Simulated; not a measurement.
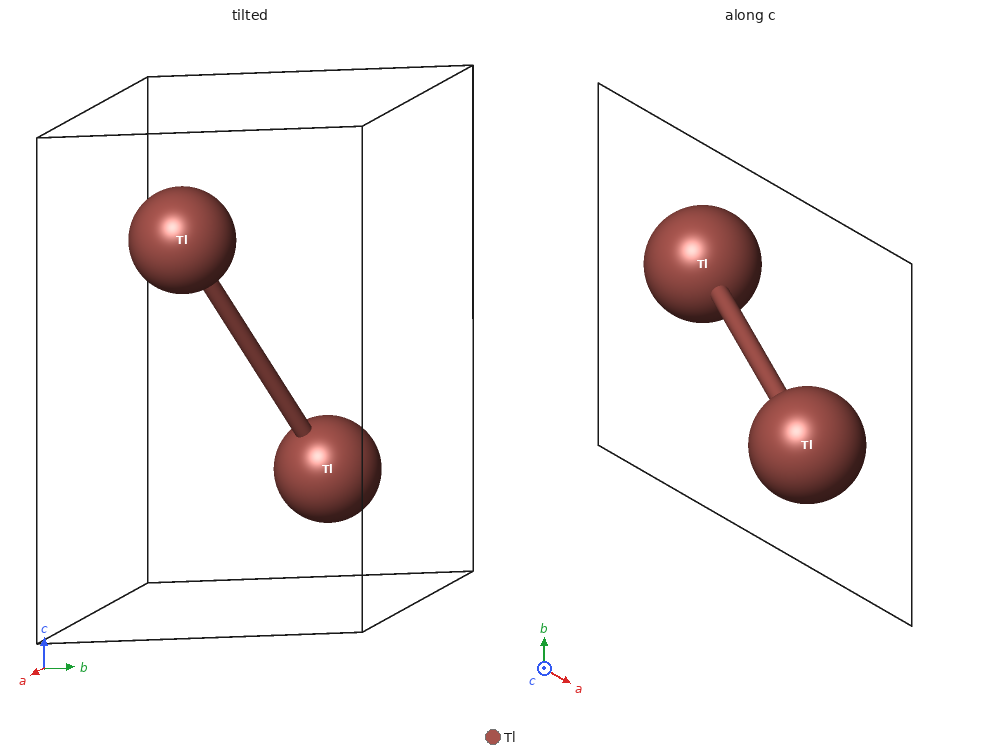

An orthographic ball-and-stick view of the structure, slightly off an axis and along the c axis. Atoms at the boundary of the conventional unit cell (the box) are drawn once for each face, edge or corner they touch.

Edges and angles: a = 3.66 Å, b = 3.66 Å, c = 5.71 Å, α = 90.00°, β = 90.00°, γ = 120.00°.

The bonds drawn are Tl–Tl up to 4.08 Å (cut-off distances).

### How many atoms make up the cell?

2 (thallium), counting shared atoms by their share.

### What space-group symmetry does the structure have?

P6_3/mmc (No. 194), with Tl on 2c.

### Which textbook structure type do you recognise?

Hexagonal close-packed (Mg type).

### What extended units do the bonds make?

The bonds build a three-dimensional framework.

The cell started as a measured structure from the Crystallography Open Database. Earlier steps of the study may have refined or changed the cell and positions. The program was used for an electronic-structure calculation on it.

Timing: the run behind this (2 atoms in its input) took 0.58 s of wall time on 4 threads (processor not recorded). The program was a development build.
